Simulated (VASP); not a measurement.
## AgCl (Chlorargyrite): pressure against volume scale, fitted and tested on a withheld row

The database entry behind the starting cell differs from later determinations by our own check (an axis about 1.4 % short against later determinations), so it need not match the best structure at ambient conditions.

System: AgCl (Chlorargyrite), 1 Ag and 1 Cl in the cell, space group Fm-3m. From the study “AgCl (Chlorargyrite): structure and properties in VASP”.

Method: SCAN; plane waves and PAW (Ag, Cl) (VASP 6.6.1). Settings shared by all rows: PAW datasets (Ag, Cl), PAW release PBE 64, 7×7×7 k-mesh, ENCUT 400 eV, ISMEAR 0, SIGMA 0.05 eV. Semilocal functionals usually underestimate gaps. Spin-orbit coupling is left out; it would split some degenerate bands. No search among competing phases was made, and a listed structure need not be the one stable at ambient conditions. All values are for a static lattice at zero temperature.

Results; the value marked ? is withheld:

```csv
volume scale,pressure (GPa)
0.94,3.999
0.96,2.485
0.98,1.116
1,-0.008
1.02,-1.036
1.04,-1.989
1.06,?
```

Q: Fit the rows given and predict the pressure at volume scale = 1.06.

**Law.** The bulk modulus is B = −dP/d ln V, and it changes with volume, so the pressure is fitted as a parabola in u = ln(V/1). In symbols, P = c0 + c1 u + c2 u², with pressure in GPa.

**Fit.** Least squares on 6 rows gives c0 = -0.029065, c1 = -55.4357 and c2 = 153.23.

```csv
volume scale,u,computed,fit,computed − fit
0.94,-0.061875,3.999,3.9877,0.0113
0.96,-0.040822,2.485,2.4893,-0.0043
0.98,-0.020203,1.116,1.1534,-0.0374
1,0,-0.008,-0.0291,0.0211
1.02,0.019803,-1.036,-1.0667,0.0307
1.04,0.039221,-1.989,-1.9676,-0.0214
```

At V = 1, where u = 0, the slope gives B = −dP/d ln V = 55.4 GPa. The fit crosses zero pressure at u = -5.2e-4, V = 0.9995.

**Prediction.** At volume scale = 1.06, u = 0.058269, so the law predicts -2.7390 GPa. The computed value is -2.788 GPa, 0.0490 below the prediction (1.8 % of it). The row lies beyond the fitted rows, so this is an extrapolation. The miss is 2.1 times the rms residual of the fit, 0.0238.

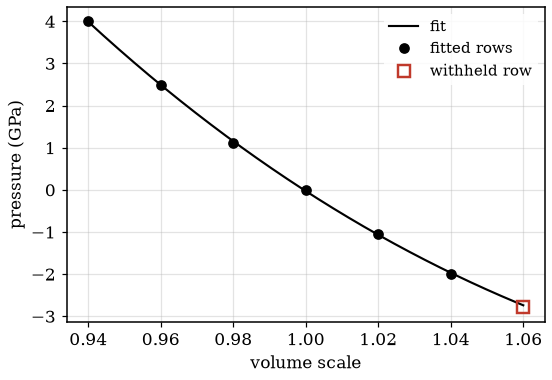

The rows, the fitted law and the withheld row.

Wall times in the study that this comes from, which may hold more runs than are used here (VASP, SCF, SCAN, AgCl, 2 atoms, k-mesh 7×7×7, cutoff 400 eV): 5 runs, 14 to 17 s each, on 2 MPI ranks of Intel Xeon 6975P-C (Granite Rapids), shared host.

[Lines on the potential files, build, host, timing and source positions are cut from VASP's logs without a mark.]

[Logs are printed without paths, hosts, clocks, repeated set-up lines and the standing remarks that a program may print on its own settings, such as how far it seeks lower states.]

[Hosts, paths, dates, database ids (printed as entryN), source tags and the programs' standing remarks are cut or masked in the printed files.]

[A measured line is paired with the nearest computed mode of its activity, which favours agreement.]

[In band tables of VASP the shares of atoms and orbitals are scaled to a sum of 1 inside the atoms' spheres.]
